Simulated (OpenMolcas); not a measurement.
**BrF (bromine fluoride): HF/3-21G**

Wanted: energy and forces of BrF (bromine fluoride). 

Program for the calculation: OpenMolcas 26.06.

**Measured values to compare with.**

NIST CCCBDB quotes, for the gas: dipole moment 1.42 D.

The results are compared with them further down.

## (1) The structure to begin with

The species is BrF (2 atoms), meant as a singlet with charge 0. As SMILES, `FBr`. Geometry: relaxed at PBE0-D4/def2-TZVP.

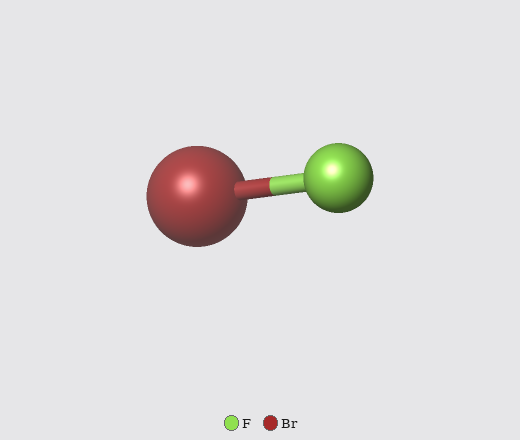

Viewed from a chosen angle; fluorine green, bromine red.

## (2) Energy and gradient at HF/3-21G

Input file calc.input:

```
&GATEWAY
 BasLib
 $CurrDir
 Coord
 2
 angstrom
 F        0.000000       0.000000       0.023210
 Br       0.000000       0.000000       1.776730
 Basis
 3-21G
 Group
 NoSym

&SEWARD

&SCF
 Thresholds
 1e-10 1e-07 1e-07 1e-05
 PrOrbitals
 1 1

&ALASKA
```

The basis set 3-21G is read from a file made from the Basis Set Exchange's data (not shown).

The run is started by

```bash
$ export MOLCAS_MEM=1860
$ pymolcas calc.input > calc.log
```

The log of the run:

```text
--- Start Module: gateway ---
[...]
--- Stop Module: gateway /rc=_RC_ALL_IS_WELL_ ---
[...]
      Basis functions           31
[...]
--- Start Module: scf ---
[...]
       Convergence after  12 Iterations
[...]
::    Total SCF energy                              -2658.8798208586
[...]
      Total spin, S                                     0.0000000000
[...]
      Total electronic charge=   44.000000
      Total            charge=   -0.000000
[...]
      Dipole Moment (debye):
      Origin of the operator (angstrom)=    0.0000    0.0000    1.4365
                   X= -1.7163E-15               Y=  4.4297E-16               Z=  1.9010E+00           Total=  1.9010E+00
      Quadrupole Moment (debye*angstrom):
[...]
--- Stop Module: scf /rc=_RC_ALL_IS_WELL_ ---
--- Start Module: alaska ---
[...]
 *              Molecular gradients               *
 **************************************************
  Irreducible representation: a
 ------------------------------------------------------------------------------------------
                              X                       Y                       Z
 ------------------------------------------------------------------------------------------
  F1               -2.25877988969546E-17    9.11975438756618E-17    1.38104904990506E-02
  BR2               2.25877988969542E-17   -9.11975438756565E-17   -1.38104904990577E-02
 ------------------------------------------------------------------------------------------
--- Stop Module: alaska /rc=_RC_ALL_IS_WELL_ ---
[...]
```

Run time: 1.6 s. Hardware: 1 thread of Intel Xeon 6975P-C (Granite Rapids), shared host; peak memory 0.37 GiB.

## (3) Summary of results

Level: HF/3-21G.

| quantity | value |
| --- | --- |
| total energy | -2658.87982 Eh |
| dipole moment | 1.90 D |
| HOMO energy | -11.85 eV |
| LUMO energy | 2.15 eV |
| HOMO–LUMO gap | 14.00 eV |
| largest force on an atom | 0.710 eV/Å |

The largest force is 0.71 eV/Å: the shape isn't a stationary point for this species at this level. The measured dipole moment is 1.42 D (NIST CCCBDB); the computed value is 0.48 D (34 %) too high.
